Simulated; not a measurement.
# The hydrogen interstitial H_i (bond centre, by S) in ZnS (F-43m) at charge 0, part 2 of 2

How does the lattice of ZnS (F-43m) respond to H_i (bond centre, by S) at charge 0, and which states lie at the filling edge? The model is a cell of 54 host atoms with 1 H put in.

Plane-wave PAW DFT, r2SCAN; relaxation and single points of a defect supercell.

So far: The starting structure; Geometry, r2SCAN.

### 2. Geometry, r2SCAN (continued)

Level of this step: plane-wave PAW DFT, r2SCAN; relaxation of all atoms of a defect supercell; PAW set soft_1.

Relaxation path:

| step | energy less that of the first step (eV) | largest force component (eV/Å) |
| --- | --- | --- |
| 1 | 0.0000 | 11.4907 |
| 2 | -3.1425 | 5.5661 |
| 3 | -4.9356 | 2.6456 |
| 4 | -5.4359 | 0.6295 |
| 5 | -5.5331 | 0.4028 |
| 6 | -5.5794 | 0.0648 |
| 7 | -5.5816 | 0.0231 |
| 8 | -5.5820 | 0.0049 |

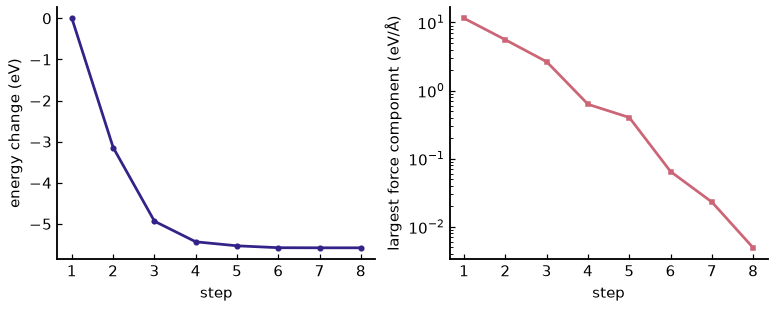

Energy and largest force along the relaxation.

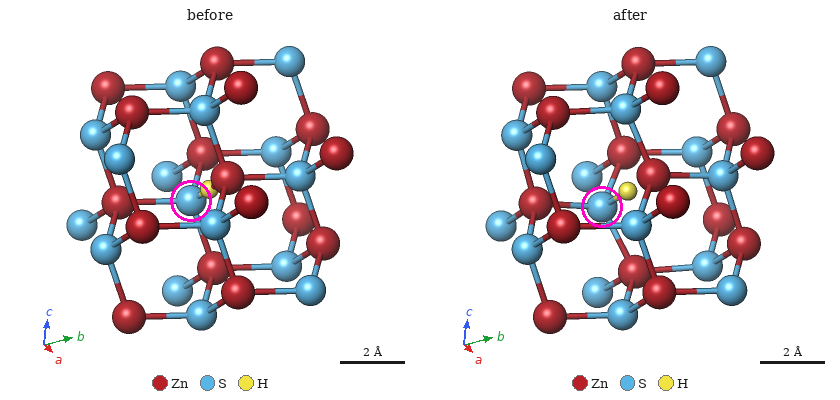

Before and after: the atoms that start within 5 Å of the centre. S10, which moves most, is ringed if it is among them.

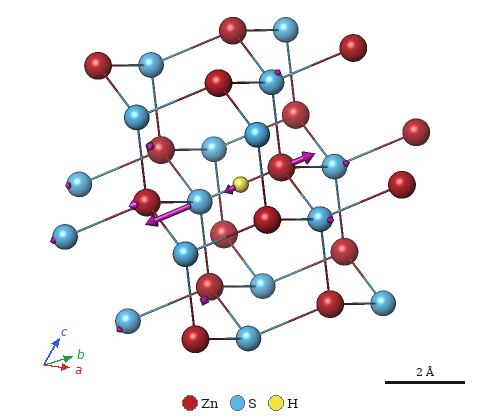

Displacements in the relaxation from the typed sites near the centre, exaggerated, the mean shift taken out; the longest in the cell stands for 0.62 Å.

The atoms that moved most (Å, from the sites as typed, ahead of the random displacement, the mean shift of all atoms taken out):

| atom | dx | dy | dz | length |
| --- | --- | --- | --- | --- |
| S10 | -0.359 | -0.359 | -0.358 | 0.621 |
| Zn35 | 0.185 | 0.185 | 0.188 | 0.322 |
| H55 | -0.090 | -0.092 | -0.081 | 0.152 |
| Zn33 | -0.089 | -0.089 | 0.020 | 0.127 |
| Zn17 | 0.021 | -0.087 | -0.087 | 0.125 |
| Zn29 | -0.087 | 0.022 | -0.086 | 0.124 |
| S16 | 0.056 | 0.003 | 0.055 | 0.078 |
| S28 | 0.003 | 0.055 | 0.054 | 0.077 |

The largest force component ends at 0.0049 eV/Å, within the tolerance of 0.02 eV/Å. The energy fell by 5.58 eV, counted from the randomly displaced start.

Neighbours of H55 at the end:

| atom | distance (Å) |
| --- | --- |
| S10 | 1.637 |
| Zn35 | 1.641 |
| Zn33 | 2.959 |
| Zn17 | 2.965 |
| Zn29 | 2.967 |
| S16 | 3.112 |
| S28 | 3.113 |
| S12 | 3.116 |

### 3. Single point

The relaxed structure is kept and the sampling changed to a 2×2×2 shifted mesh. This run also reports how far each state near the gap is spread, and the spin density at the nuclei.

The sampling is now a 2×2×2 shifted mesh.

Input file q0_M1.point/input.yaml:

```yaml
crystal:
  checkpoint: "../q0_M1.relax.run"
  host: checkpoint
basis:
  ecutwfc: 500
  xc_grid: 2
hamiltonian:
  xc: r2scan
  pseudopotentials: { kind: paw, paw: { folder: soft_1 } }
kpoints:
  mp_grid: { grid: [2, 2, 2], shift: [0.5, 0.5, 0.5] }
magnetization:
  spin_polarized: true
  initial_magnetization: 1
  spin_locking: { lock_magnetization: hard }
scf:
  occupations: { method: fermi_dirac, width: 0.01 }
  max_iter: 100
output:
  forces: true
  eigenvalues: true
  charged_corrections:
    epsilon: 6.09
    static_epsilon: 9.21
    defect_position: [0.291667, 0.625, 0.625]
  eigenstates: { localisation: true }
  populations: true
  efg: {}
checkpoint:
  read: "../q0_M1.relax.run"
  write: "../q0_M1.point.run"
  compress: false
  write_wavefunctions: false
  write_every: 100000
```

Run with:

```console
$ dft run input.yaml --threads 4 --pin off --max-ram 15073MiB --backend cpu --events-out ev --progress --plain --runs-dir out
```

Numbers of over 12 decimals in the logs are rounded to 6 here.

The program printed:

```text
[...]
crystal.checkpoint: the structure is that of <dir>, a `relax` run, at its step 8: its result, under r2scan at a charge of 0 e; 55 atoms read, 0 with a starting moment; crystal.structure_sha256 for this input is
[...]
Crystal: 55 atoms, lattice volume = 1057.178 Å³
Basis set: ecut = 500 eV, 26813 PW (Γ), exchange–correlation on 180×180×180 points (8 copies of the dense FFT grid, shifted against one another)
Bands: 299, of which v1, the nominal top of the filled ones, is band 244 counted from 1 (243 counted from 0)
Symmetry: 1 space group operations
[...]
k-points: 4 of 8 (time reversal used)
[...]
Stability of the state it starts from, as read at its close in the collinear treatment: not read, because the mixer in use, unlike msr1, does not test its closes by its own steps (another_mixer); its run was given moments
Starting moments: Σ|m| = 1 μB on 55 of 55 sites; this step starts from the density that it was given
[...]
SCF iter  11: F=-114316.510333 eV  HF=-114316.510333 eV  |F-HF|=1.03e-8  |Δ(HF+E_count)|=   9.90e-9  Δρ=7.07e-7 (↑6.90e-7 ↓7.07e-7)  dr2=9.32e-9  dr2_τ=6.52e-11  dr2_m=1.31e-10  M=1.000 μB ∫|m|=1.124 μB  ethr=3.55e-12  ⟨swp⟩=3.2  Hψ=6257  notcnv=0
SCF 1 converged in 11 iterations: F = -114316.510333 eV  dr2 = 9.32e-9
[...]
this state was not tested for a lower state beside it, because the mixer in use, unlike msr1, does not test its closes by its own steps (another_mixer; see scf.mixing.algorithm and scf.lower_state_search)
SCF converged after 11 iterations
Magnetization: 1.0000 μB (244.0000 up, 243.0000 down)
Absolute magnetization: 1.1364 μB (∫|ρ↑−ρ↓|, with the PAW one-centre terms)
[...]
Per-site moments (μB) at R_I (Å): [(2.1318963473525752e-5, 0.959712), (7.974638509618583e-5, 0.959322), (4.402417758979406e-6, 0.958428), [... 52 left out ...]
Free energy (F): -114316.510333 eV
[...]
Internal energy: -114316.510333 eV  (E = F + TS)
E sigma→0 (E₀):  -114316.510333 eV
Fermi energy:    8.070514 (↑ 8.157586, ↓ 7.057343) eV
[...]
--- Forces (eV/Å), atoms counted from 1 ---
  atom   1  Zn     0.03056684     0.02450901     0.02438709
  atom   2  S     -0.02540142    -0.02465113    -0.02090080
  [... 7 atoms left out ...]
  atom  10  S      0.05586664     0.05717396     0.05402037
  [... 1 atom left out ...]
  atom  12  S     -0.01885109    -0.02005712    -0.01911824
  [... 3 atoms left out ...]
  atom  16  S     -0.02180295    -0.02167386    -0.01966506
  atom  17  Zn     0.02362159     0.02341644     0.02387885
  [... 10 atoms left out ...]
  atom  28  S     -0.02060434    -0.02255172    -0.01897748
  atom  29  Zn     0.02302729     0.02214990     0.02485795
  [... 3 atoms left out ...]
  atom  33  Zn     0.02231251     0.02443791     0.02250793
  [... 1 atom left out ...]
  atom  35  Zn     0.00260238     0.00348554     0.00006493
  [... 12 atoms left out ...]
  atom  48  S     -0.03678002    -0.03731573    -0.03656696
  [... 6 atoms left out ...]
  atom  55  H      0.01686163     0.01727177     0.01600794
  max |Σ_I F_I| component: 1.21e-3 eV/Å
--- PAW observables at the nuclei: V_zz in 10²¹ V/m², potentials from the cell's mean, atoms counted from 1 ---
  [... 18 lines on atoms farther from the defect left out ...]
  atom  10  S  V_zz =    +3.434989   η = 0.0006   by run symmetry: allowed
            electrostatic potential = -1632.881111 V   contact ρ = 19868.424774 e/Å³   contact ρ_s (e/Å³): all electrons +2.208716, valence +2.095975
  [... 2 lines on atoms farther from the defect left out ...]
  atom  12  S  V_zz =    -1.955902   η = 0.6857   by run symmetry: allowed
[...]
atom  16  S  V_zz =    -1.949962   η = 0.6794   by run symmetry: allowed
[...]
atom  17  Zn V_zz =    -1.821751   η = 0.5725   by run symmetry: allowed
[...]
atom  28  S  V_zz =    -1.952465   η = 0.6802   by run symmetry: allowed
[...]
atom  29  Zn V_zz =    -1.820723   η = 0.5811   by run symmetry: allowed
[...]
atom  33  Zn V_zz =    -1.821224   η = 0.5664   by run symmetry: allowed
[...]
atom  35  Zn V_zz =    -0.270757   η = 0.1898   by run symmetry: allowed
[...]
atom  48  S  V_zz =    +0.467179   η = 0.3130   by run symmetry: allowed
[...]
atom  55  H  V_zz =    +1.023202   η = 0.0003   by run symmetry: allowed
[...]
--- Band table (eV; the first three rows and the last of 8) ---
[...]
[... further k-points left out ...]
--- Löwdin populations: 55 sites ---
  site symbol       q [e]    m [muB]
     0     Zn     10.6752     0.0000
     1      S      7.1361    -0.0002
  [... 7 atoms left out ...]
     9      S      6.8448     0.4089
  [... 1 atom left out ...]
    11      S      7.1301     0.0372
  [... 3 atoms left out ...]
    15      S      7.1300     0.0377
    16     Zn     10.6678    -0.0012
  [... 10 atoms left out ...]
    27      S      7.1300     0.0376
    28     Zn     10.6678    -0.0012
  [... 3 atoms left out ...]
    32     Zn     10.6678    -0.0012
  [... 1 atom left out ...]
    34     Zn     10.7147     0.0802
  [... 12 atoms left out ...]
    47      S      7.1290    -0.0004
  [... 6 atoms left out ...]
    54      H      1.2670     0.2822
  spilling = 0.010705 (of n_electrons = 487.000000)
```

The job ended after 8.5 min (4 threads of Arm Neoverse V1, shared host; peak memory 8.1 GiB; 32 min of CPU time).

The column dr2 measures how far the density is from self-consistency, as an energy; F and HF (Harris–Foulkes) agree once it is small.

Under r2SCAN at a 2×2×2 shifted mesh the largest force component on this structure is 0.06 eV/Å.

States next to the filling edge at the first k-point, on the run's own zero (eigenstates.tsv). The participation number counts the atoms that a state is spread over, of 55; bands count from 0.

| spin | band | energy (eV) | occupation | participation | largest share on | share |
| --- | --- | --- | --- | --- | --- | --- |
| down | 237 | 4.930 | 1.00 | 30.9 | S50 | 0.07 |
| down | 238 | 5.012 | 1.00 | 45.5 | S38 | 0.03 |
| down | 239 | 5.130 | 1.00 | 40.7 | S10 | 0.04 |
| down | 240 | 5.130 | 1.00 | 40.7 | S8 | 0.04 |
| down | 241 | 5.538 | 1.00 | 41.8 | S8 | 0.04 |
| down | 242 | 5.538 | 1.00 | 41.8 | S4 | 0.04 |
| down | 243 | 8.570 | 0.00 | 10.1 | S10 | 0.21 |
| down | 244 | 8.810 | 0.00 | 39.4 | S10 | 0.08 |
| down | 245 | 9.475 | 0.00 | 51.6 | Zn35 | 0.03 |
| down | 246 | 9.597 | 0.00 | 51.0 | Zn35 | 0.04 |
| down | 247 | 9.737 | 0.00 | 47.0 | Zn9 | 0.06 |
| up | 238 | 4.994 | 1.00 | 44.1 | S38 | 0.04 |
| up | 239 | 5.112 | 1.00 | 41.6 | S4 | 0.04 |
| up | 240 | 5.112 | 1.00 | 41.6 | S8 | 0.04 |
| up | 241 | 5.522 | 1.00 | 41.9 | S8 | 0.04 |
| up | 242 | 5.522 | 1.00 | 41.9 | S4 | 0.04 |
| up | 243 | 7.498 | 1.00 | 5.3 | S10 | 0.32 |
| up | 244 | 8.744 | 0.00 | 52.9 | Zn7 | 0.02 |
| up | 245 | 9.436 | 0.00 | 52.4 | Zn35 | 0.03 |
| up | 246 | 9.578 | 0.00 | 51.3 | Zn35 | 0.04 |
| up | 247 | 9.720 | 0.00 | 47.5 | Zn9 | 0.05 |
| up | 248 | 9.795 | 0.00 | 49.9 | Zn29 | 0.03 |

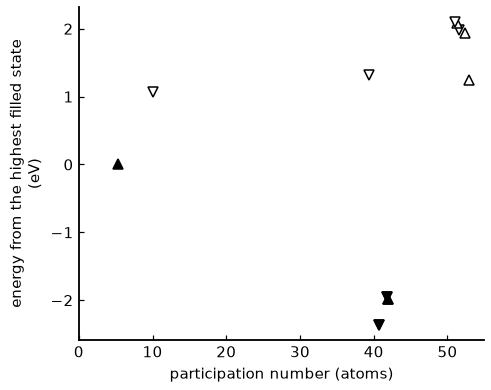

States next to the filling edge at the first k-point: energy against spread. Filled marks are occupied, open marks empty; triangles up and down are the spins.

Under r2SCAN at the first k-point of a 2×2×2 shifted mesh, the highest filled state is spin up, spread over 5 of 55 atoms, and the lowest empty one, 1.07 eV above it, is spin down, spread over 10 of 55 atoms.

Löwdin populations of the atoms near the centre, and their excess over far atoms of the same element, which can also hold differences between inequivalent host sites (the log counts sites from 0):

| atom | distance from the centre (Å) | electrons | excess |
| --- | --- | --- | --- |
| H55 | 0.15 | 1.267 | - |
| Zn35 | 1.49 | 10.715 | 0.040 |
| S10 | 1.78 | 6.845 | -0.290 |
| S12 | 3.01 | 7.130 | -0.005 |
| S28 | 3.02 | 7.130 | -0.005 |
| S16 | 3.02 | 7.130 | -0.005 |
| Zn17 | 3.06 | 10.668 | -0.007 |
| Zn29 | 3.06 | 10.668 | -0.007 |

The largest moments in the atoms' spheres: H55 0.13, S10 0.13, S16 0.03, S28 0.03, S12 0.03, Zn35 0.02 μB.

Contact couplings A = (2/3) μ0 ge μB gN μN ρs / (2S h), for each element's most abundant magnetic isotope:

| atom | isotope | distance from the centre (Å) | contact spin density (e/Å³) | A (MHz) |
| --- | --- | --- | --- | --- |
| H55 | 1H | 0.15 | 0.483 | 320.0 |
| Zn35 | 67Zn | 1.49 | 7.63 | 317.0 |
| S10 | 33S | 1.78 | 2.21 | 112.4 |
| S16 | 33S | 3.02 | 0.461 | 23.4 |
| S28 | 33S | 3.02 | 0.458 | 23.3 |
| S12 | 33S | 3.01 | 0.451 | 22.9 |
| Zn23 | 67Zn | 4.84 | 0.303 | 12.6 |
| Zn53 | 67Zn | 4.84 | 0.301 | 12.5 |
| Zn31 | 67Zn | 4.83 | 0.295 | 12.3 |
| S4 | 33S | 4.87 | 0.212 | 10.8 |

From the caveats of place-levels on the r2SCAN run of this state at a 2×2×2 shifted mesh, each cut to its opening words:

- charge 0 (1 μB): its displacements don't fall off away from the defect: farther atoms stand 0.017 Å off the host's places
- charge 0 (1 μB): flagged: stability check not made

### 4. Outcome

- charge: 0
- total moment: 1.00 μB, locked in the input
- energy gained in the first finished relaxation of this state as set up: 5.58 eV, from the start as set up
- largest displacement from the places given at the start: 0.62 Å
- neighbours of H55: S 1.64, Zn 1.64, Zn 2.96, Zn 2.97, Zn 2.97, S 3.11, S 3.11, S 3.12 Å
- highest filled state at the first k-point: spin up, spread over 5 of 55 atoms
- lowest empty state at the first k-point: 1.07 eV above it, spin down, spread over 10 of 55 atoms
- largest contact hyperfine coupling: 320 MHz (1H, H55)

What this shows: At charge 0 the cell relaxes by 5.58 eV from its start (a figure that depends in part on that start) in its first finished relaxation; after the last one (r2SCAN) atoms stand up to 0.62 Å from the places given at the start; at the first k-point the highest filled state is spread over 5 of 55 atoms and the lowest empty one lies 1.07 eV above it. place-levels (r2SCAN) holds charge 0 at 1 μB, and puts (+1/0) at 2.44 eV and (0/−1) at 2.60 eV above the valence top, with a gap of 2.70 eV. The energy fell by 5.582 eV from the randomly displaced start; against the sites as typed, S10 ends farthest off, by 0.62 Å, once the mean shift is taken out. Keep in mind: r2SCAN makes the gap too small and tends to spread out bound carriers.

[Logs are printed without paths, hosts, clocks, repeated set-up lines and the standing remarks that a program may print on its own settings, such as how far it seeks lower states.]

[Hosts, paths, dates, database ids (printed as entryN), source tags and the programs' standing remarks are cut or masked in the printed files.]

[A defect's name tells the site on which it was built; relaxed atoms can leave that site.]

[For some hosts the program warned that the k-mesh of the response run may be too coarse for force constants and the static dielectric constant; such warnings are not shown here.]
